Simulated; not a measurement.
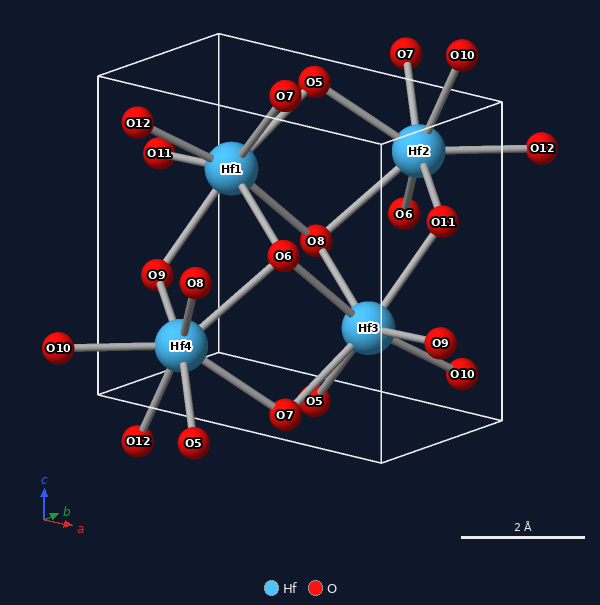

Fig. 1: The structure as given in the input (ball-and-stick view of the cell of the calculation, seen slightly off an axis; bonded neighbours outside the cell are drawn too; atoms are numbered from 1 in the order of the input).

## Run report: HfO$_{2}$, single-point calculation

- system: HfO$_{2}$ (P2₁/c, 12 atoms in the cell)
- method: DFT PBE, scalar-relativistic, plane waves, PAW, no spin polarisation

The structure derives from a Materials Project entry. Figures and captions count atoms from 1; the log counts them from 0 in places.

### The input
```yaml
crystal:
  lattice:
    - [5.0941750112, 0.0, 0.0]
    - [0.0, 5.1506447, 0.0]
    - [-0.8761689838, 0.0, 5.2029534954]
  atoms:
    - { symbol: Hf, position: [0.27613578, 0.45806468, 0.70790733] }
    - { symbol: Hf, position: [0.72386422, 0.95806468, 0.79209267] }
    - { symbol: Hf, position: [0.72386422, 0.54193532, 0.29209267] }
    - { symbol: Hf, position: [0.27613578, 0.04193532, 0.20790733] }
    - { symbol: O, position: [0.44799782, 0.74252595, 0.97857799] }
    - { symbol: O, position: [0.55200218, 0.24252595, 0.52142201] }
    - { symbol: O, position: [0.55200218, 0.25747405, 0.02142201] }
    - { symbol: O, position: [0.44799782, 0.75747405, 0.47857799] }
    - { symbol: O, position: [0.06836078, 0.33075888, 0.34625278] }
    - { symbol: O, position: [0.93163922, 0.83075888, 0.15374722] }
    - { symbol: O, position: [0.93163922, 0.66924112, 0.65374722] }
    - { symbol: O, position: [0.06836078, 0.16924112, 0.84625278] }
basis:
  ecutwfc: 420
kpoints:
  mp_grid: { grid: [4, 4, 4] }
hamiltonian:
  xc: pbe
scf:
  occupations: { method: gaussian, width: 0.1 }
output:
  forces: true
  stress: true
  eigenvalues: true
```

Hardware: 8 threads of Arm Neoverse V1, 24 GiB of memory available, shared host.

Launched with:
```bash
dft run input.yaml --threads 8 --pin off --max-ram 16384MiB --backend cpu --events-out ev --progress --plain --runs-dir out
```

### What the program printed
```
Engine: dft, aarch64-unknown-linux-gnu
Pseudopotentials: kind: paw
Pseudopotential: Hf, paw, valence charge 26, recommended cutoff 420 eV (normal), Hf.paw
Pseudopotential: O, paw, valence charge 6, recommended cutoff 420 eV (normal), O.paw
Functional definition: PBE
  parameter kappa = 0.804
  parameter beta = 0.06672455060314922
  exchange = pbe_x(kappa = kappa, mu = beta*pi^2/3)
  correlation = pbe_c(beta = beta)
Crystal: 12 atoms, lattice volume = 136.517 Å³
Basis set: ecut = 420 eV, 2677 PW (Γ), exchange–correlation on 72×72×72 points (8 copies of the dense FFT grid, shifted against one another)
Bands: 92, of which v1, the nominal top of the filled ones, is band 76 counted from 1 (75 counted from 0)
Symmetry: 4 space group operations
Space group: P21/c (ITA 14), of the structure as read, at distance tolerance 5.1e-5 Å
k-points: 30 of 64
Non-local potential: Hf, projectors of the file, l = 0: 3, l = 1: 2, l = 2: 2, l = 3: 3
Non-local potential: O, projectors of the file, l = 0: 2, l = 1: 2, l = 2: 1
PAW form: soft (Blöchl's): semilocal exchange-correlation on the pseudo side does not see the compensation charge
PAW one-centre angular grid: Hf, 590 points (default); XC on 64 Gauss nodes
PAW one-centre angular grid: O, 110 points (default); XC on 64 Gauss nodes
Initial density: superposition of atomic densities (neutral atoms: chi_scale 0, normalization atom), corrected by the library's trained network
Initial wavefunctions: pseudopotential atomic-orbital guess
Functional: x = pbe(κ = 0.804, μ = 0.2195149727645171), c = pbe(β = 0.06672455060314922)
SCF iter   1: F=—  HF=-67446.569658 eV  |F-HF|=—  |Δ(HF+E_count)|=         —  Δρ=3.03e-3  dr2=5.09e-3  ethr=1.77e-3  ⟨swp⟩=5.1  Hψ=8725  notcnv=0  defer=18
preconditioner: auto → Resta (q_TF=auto, 2.778 Å⁻¹)  ε∞=5.4  [insulator: Δε(μ)=4.139 eV  Ē_g=18.273 eV  σ=0.100 eV  W_gap=1.00  n_scr=48 (ndim 8)  ℏωp=38.1 eV  f_vac=0.075  D(μ)=0.00/eV (n_scr^D=0)  ε∞_Penn≈5.4]
SCF iter   2: F=—  HF=-67446.570846 eV  |F-HF|=—  |Δ(HF+E_count)|=   1.19e-3  Δρ=1.54e-3  dr2=1.09e-3  ethr=3.35e-6  ⟨swp⟩=2.0  Hψ=5116  notcnv=0  defer=18
SCF iter   3: F=—  HF=-67446.571596 eV  |F-HF|=—  |Δ(HF+E_count)|=   7.49e-4  Δρ=5.52e-4  dr2=2.52e-4  ethr=7.18e-7  ⟨swp⟩=2.0  Hψ=4153  notcnv=0
automatic band count: iteration 3 solves 88 bands in place of 92: the levels show a gap, and the empty bands left out lie too high to hold charge; the band table lists the bands solved (type scf.n_extra_bands for more)
SCF iter   4: F=—  HF=-67446.571716 eV  |F-HF|=—  |Δ(HF+E_count)|=   1.20e-4  Δρ=1.09e-4  dr2=1.51e-5  ethr=1.66e-7  ⟨swp⟩=2.0  Hψ=4244  notcnv=0
SCF iter   5: F=—  HF=-67446.571674 eV  |F-HF|=—  |Δ(HF+E_count)|=   4.16e-5  Δρ=5.27e-5  dr2=3.81e-6  ethr=9.94e-9  ⟨swp⟩=2.0  Hψ=4288  notcnv=0
SCF iter   6: F=—  HF=-67446.571675 eV  |F-HF|=—  |Δ(HF+E_count)|=   4.73e-7  Δρ=2.15e-5  dr2=5.18e-7  ethr=2.51e-9  ⟨swp⟩=2.0  Hψ=4244  notcnv=0
SCF iter   7: F=-67446.571675 eV  HF=-67446.571675 eV  |F-HF|=7.62e-8  |Δ(HF+E_count)|=   1.33e-7  Δρ=6.48e-6  dr2=6.15e-8  ethr=6.58e-11  ⟨swp⟩=8.7  Hψ=11270  notcnv=0
SCF 1 converged in 7 iterations: F = -67446.571675 eV  dr2 = 6.15e-8
  greatest PAW one-centre occupation: 0.999 electrons in one spin orbital (limit 2), on the Hf atom at site 3 (counted from 0), in its partial waves of l = 0
SCF converged after 7 iterations
Free energy (F): -67446.571675 eV
Harris-Foulkes:  -67446.571675 eV  (|F-HF|=7.62e-8)
Internal energy: -67446.571675 eV  (E = F + TS)
E sigma→0 (E₀):  -67446.571675 eV
Fermi energy:    16.468512 eV
--- Per-component energies (eV) ---
  E_band       = 55.695619
  E_kinetic    = 3097.688806
  E_local      = -24449.566790  (includes V_loc(G=0)·N_el)
  E_nonlocal   = -4586.230213
  E_hartree    = 11203.616888
  E_xc         = -1793.700903
  E_vxc        = -1822.581826  (∫ρ·V_xc dr)
  E_paw        = -28976.399381  (= ΣΔE_a)
  E_vpaw       = 5409.157169  (= ΣTr[D̂ρ^β])
  E_aug_tail   = 0.019921  (compensation charges beyond the density's cutoff)
  E_ewald      = -21942.000003
  E_smearing   = -0.000000  (= −TS)
  E_closure    = 0.000000  (closes the sum)
  Σ components = -67446.571675   (vs F -67446.571675, Δ=0.00e0)
--- Forces (eV/Å), atoms counted from 1 ---
  atom   1  Hf     0.16333660     0.02389076     0.10955694
  atom   2  Hf    -0.16333660     0.02389076    -0.10955694
  atom   3  Hf    -0.16333660    -0.02389076    -0.10955694
  atom   4  Hf     0.16333660    -0.02389076     0.10955694
  atom   5  O     -0.10217550     0.00746109     0.02364639
  atom   6  O      0.10217550     0.00746109    -0.02364639
  atom   7  O      0.10217550    -0.00746109    -0.02364639
  atom   8  O     -0.10217550    -0.00746109     0.02364639
  atom   9  O     -0.02265295    -0.00011000    -0.08807092
  atom  10  O      0.02265295    -0.00011000     0.08807092
  atom  11  O      0.02265295     0.00011000     0.08807092
  atom  12  O     -0.02265295     0.00011000    -0.08807092
  max |Σ_I F_I| component: 2.78e-17 eV/Å
--- Stress (GPa, compression-positive) ---
        9.408873       0.000000       0.374565
        0.000000       9.541129       0.000000
        0.374564       0.000000       9.119534
  P = ⅓ Tr σ = 9.3565 GPa (93.565 kbar)
--- Band table (eV; the first three rows and the last of 30) ---
  k-point 0: bands = ["-45.8541", "-45.8324", "-45.8290", "-45.8284", "-15.0028", "-14.9676", "-14.9446", "-14.7329", "-14.6663", "-14.6273", "-14.5947", "-14.5597", "-14.5282", "-14.5172", "-14.4675", "-14.4088", "-3.7705", "-2.4168", "-2.2569", "-2.2427", "-1.7350", "-1.7128", "-1.5754", "-1.4727", "4.2698", "4.2802", "4.2834", "4.2834", "4.2907", "4.2936", "4.3007", "4.3028", "4.3054", "4.3064", "4.3095", "4.3124", "4.3129", "4.3133", "4.3165", "4.3192", "4.3261", "4.3264", "4.3307", "4.3320", "4.3355", "4.3430", "4.3431", "4.3542", "4.3623", "4.3777", "4.3892", "4.4227", "8.8511", "8.9345", "9.5012", "9.6858", "9.7934", "10.1355", "10.9903", "11.2776", "11.4415", "11.6093", "11.6600", "11.7897", "12.3478", "12.4858", "12.4869", "12.5388", "12.7443", "13.2442", "13.2857", "13.3846", "13.8837", "13.8904", "14.2170", "14.4039", "19.0249", "19.5691", "19.6732", "20.0283", "20.2197", "20.3767", "20.6785", "20.8203", "21.0494", "21.2195", "21.7576", "21.9292"]
  k-point 1: bands = ["-45.8508", "-45.8351", "-45.8291", "-45.8289", "-14.9607", "-14.9143", "-14.9027", "-14.7740", "-14.7185", "-14.5985", "-14.5969", "-14.5828", "-14.5328", "-14.5083", "-14.4776", "-14.4686", "-3.5245", "-2.3610", "-2.3526", "-2.2283", "-1.8479", "-1.7230", "-1.6711", "-1.5177", "4.2682", "4.2750", "4.2826", "4.2866", "4.2872", "4.2941", "4.3016", "4.3026", "4.3060", "4.3077", "4.3087", "4.3117", "4.3121", "4.3156", "4.3159", "4.3226", "4.3238", "4.3269", "4.3278", "4.3327", "4.3383", "4.3384", "4.3525", "4.3535", "4.3635", "4.3756", "4.3840", "4.4085", "9.0418", "9.2565", "9.7732", "9.8542", "10.0930", "10.3135", "10.7272", "11.0429", "11.0570", "11.5599", "11.7730", "11.8478", "12.0877", "12.3432", "12.3804", "12.6267", "12.8633", "12.9674", "13.1117", "13.5010", "13.5932", "13.8244", "14.0263", "14.1801", "19.0991", "19.4126", "19.5856", "20.0534", "20.4269", "20.4962", "21.0092", "21.0931", "21.3033", "21.3854", "21.5496", "21.9639"]
  k-point 2: bands = ["-45.8428", "-45.8428", "-45.8291", "-45.8291", "-14.8584", "-14.8584", "-14.8426", "-14.8426", "-14.7265", "-14.7265", "-14.5617", "-14.5617", "-14.5418", "-14.5418", "-14.4959", "-14.4959", "-2.9227", "-2.9227", "-2.2354", "-2.2354", "-1.8139", "-1.8139", "-1.6622", "-1.6622", "4.2678", "4.2678", "4.2862", "4.2862", "4.2917", "4.2917", "4.3016", "4.3016", "4.3029", "4.3029", "4.3097", "4.3097", "4.3164", "4.3164", "4.3190", "4.3190", "4.3236", "4.3236", "4.3282", "4.3282", "4.3433", "4.3433", "4.3631", "4.3631", "4.3701", "4.3701", "4.3788", "4.3788", "9.5592", "9.5592", "10.0686", "10.0686", "10.2490", "10.2490", "10.7979", "10.7979", "11.1773", "11.1773", "11.5461", "11.5461", "12.0147", "12.0147", "12.4840", "12.4840", "12.8435", "12.8435", "13.3659", "13.3659", "13.5681", "13.5681", "13.9056", "13.9056", "19.2462", "19.2462", "19.7225", "19.7225", "20.6304", "20.6304", "21.2305", "21.2305", "21.3847", "21.3847", "22.1849", "22.1849"]
  k-point 29: bands = ["-45.8392", "-45.8392", "-45.8327", "-45.8327", "-14.9789", "-14.9789", "-14.9437", "-14.9437", "-14.5903", "-14.5903", "-14.5273", "-14.5273", "-14.5209", "-14.5209", "-14.4573", "-14.4573", "-2.8724", "-2.8724", "-2.5497", "-2.5497", "-1.6275", "-1.6275", "-1.5726", "-1.5726", "4.2790", "4.2790", "4.2855", "4.2855", "4.2937", "4.2937", "4.2953", "4.2953", "4.3118", "4.3118", "4.3126", "4.3126", "4.3149", "4.3149", "4.3214", "4.3214", "4.3242", "4.3242", "4.3249", "4.3249", "4.3355", "4.3355", "4.3492", "4.3492", "4.3661", "4.3661", "4.3811", "4.3811", "9.8395", "9.8395", "10.0809", "10.0809", "10.4206", "10.4206", "10.7691", "10.7691", "11.5273", "11.5273", "11.6328", "11.6328", "12.0396", "12.0396", "12.1083", "12.1083", "12.8078", "12.8078", "13.1650", "13.1650", "13.3603", "13.3603", "13.6744", "13.6744", "19.0117", "19.0117", "19.7377", "19.7377", "20.2036", "20.2036", "20.6133", "20.6133", "21.5059", "21.5059", "21.6159", "21.6159"]
```

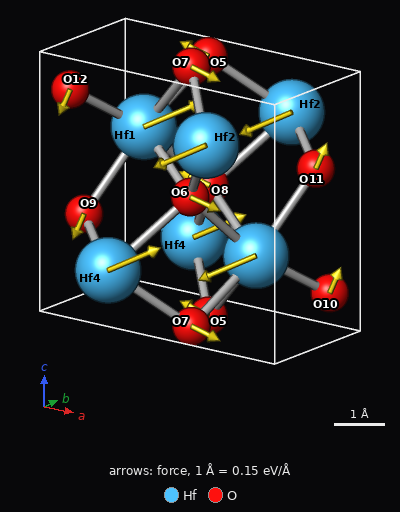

Fig. 2: Forces on the atoms as yellow arrows (ball-and-stick view of the cell of the calculation, seen slightly off an axis; atoms are numbered from 1 in the order of the input). The largest act on all 4 Hf atoms (0.20 eV/Å); O5, O6, O7, O8 (0.11 eV/Å); O9, O10, O11, O12 (0.09 eV/Å). The geometry is not a stationary point of this energy.

### Results in brief

```json
{"quantity": "outcome", "value": "converged"}
{"quantity": "space group (tolerance 0.01 Å)", "value": "P2₁/c (14)"}
{"quantity": "electrons treated", "value": "152"}
{"quantity": "free energy", "value": "−67446.5717 eV"}
{"quantity": "Fermi energy", "value": "16.469 eV"}
{"quantity": "gap on the k-point mesh", "value": "4.13 eV"}
{"quantity": "pressure", "value": "9.36 GPa"}
{"quantity": "largest force (length of the vector)", "value": "0.198 eV/Å"}
{"quantity": "wall time", "value": "3.6 s (CPU time 27 s)"}
{"quantity": "peak memory", "value": "0.94 GiB"}
```

### Notes

Spin–orbit coupling is left out, which matters for Hf. The cell is under a pressure of 9.4 GPa at this level, so it is not at its equilibrium volume.
